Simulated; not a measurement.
```
Co O
1.0
     1.60222   -0.92504   -2.56647
    -1.60222   -0.92504   -2.56647
     0.00000    1.85008   -2.56647
Co O
1 1
Direct
  0.00978 0.00228 0.00410
  0.23383 0.26639 0.25258
```

Space group P1; a structure from a database of computed crystals, not necessarily the ambient phase; changed on purpose from its base cell (atoms moved at random by about 0.1 A); not relaxed (largest force 0.9 eV/Å); computed pressure about 15 GPa in this cell; spin-polarised.

All numbers below come from an electronic-structure code Kohn-Sham DFT of a periodic cell, PBE with D4, DFT+U, built-in PAW small core.

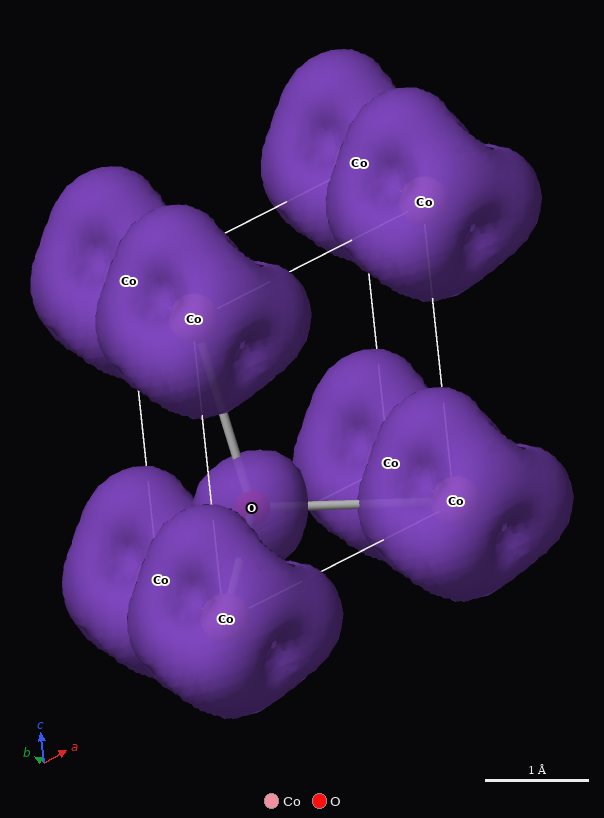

CoO. Isosurfaces of the spin density at +0.08 (orange) and −0.08 e/Å³ (purple), seen slightly off an axis. Sticks mark near contacts.

The density is the valence pseudo-density of a PAW calculation; it isn't the true density close to the nuclei.

> Describe the spin distribution.

The spin density sits on Co: −2.4 μB in one cell of 2 atoms, with smaller moments on O (up to −0.19 μB): parallel moments, as they must be, since the calculation's own cell holds one magnetic site. The cell of the calculation (2 atoms) carries 3.0 μB of net spin moment. Only one sign reaches the isovalue.

Timing: the PBE+D4+U single point behind this (2 atoms in its input) took 3.5 min (wall time) on one thread of Arm Neoverse V1, with a peak memory of 0.81 GiB. The command was `dft run input.yaml --threads 1 --pin off --max-ram 2560MiB --backend cpu --events-out ev --progress --plain --runs-dir out`. The host was shared, and the program was a development build.
